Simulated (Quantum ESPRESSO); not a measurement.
# Phonon branches of Li₂O

Li₂O, cubic, space group Fm3̄m (No. 225); a = 4.491 Å. The plot shows phonons computed with LDA in Quantum ESPRESSO by linear response on a 4 × 4 × 4 mesh of wavevectors (a plane-wave cutoff of 1143 eV and 8 × 8 × 8 k-points), at the computed lattice constants.

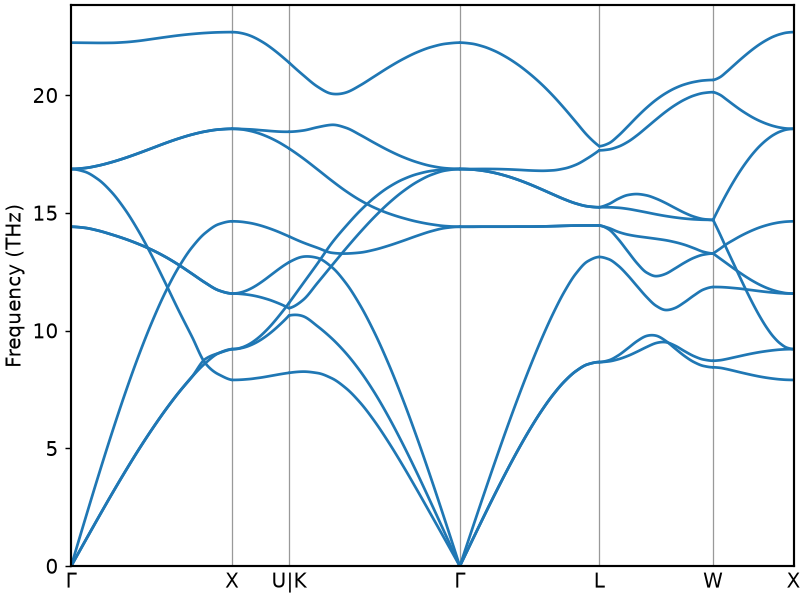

**How many atoms does the primitive cell hold, judging by the number of branches?** Three: there are 9 branches, three for each atom.

**What is the highest frequency on the path, in THz and in meV?** 22.69 THz, which is 93.8 meV.

**What do the slopes of the acoustic branches at Γ tell?** The slopes of the acoustic branches next to Γ give speeds of sound towards X of 5.5 km/s for the two transverse waves and 10.3 km/s for the longitudinal one.

**Which of the acoustic branches coincide along a line from Γ?** Along Γ–L, for example, the two lowest branches coincide: they are the transverse acoustic pair, which reaches 8.67 THz at L.

Measured cost of this study's runs, whether or not they are used above (LDA, Li2O, 3 atoms, k-mesh 8×8×8, cutoff 84 Ry), on shared hosts:

| program | run | q-mesh | hardware | wall time |
| --- | --- | --- | --- | --- |
| Quantum ESPRESSO's pw.x | SCF | – | 4 MPI ranks of Arm Neoverse V1 | 3.5 s |
| Quantum ESPRESSO's ph.x | phonons by linear response | 4×4×4 | 4 MPI ranks of Arm Neoverse V1 | 22 min |
| Quantum ESPRESSO's matdyn.x | phonon dispersion | 4×4×4 | 1 thread of Arm Neoverse V1 | 0.5 s |

Each time is that of one step. Some steps read the files of earlier runs, which need not all be listed here.

[This study's Quantum ESPRESSO runs used version 7.5.]
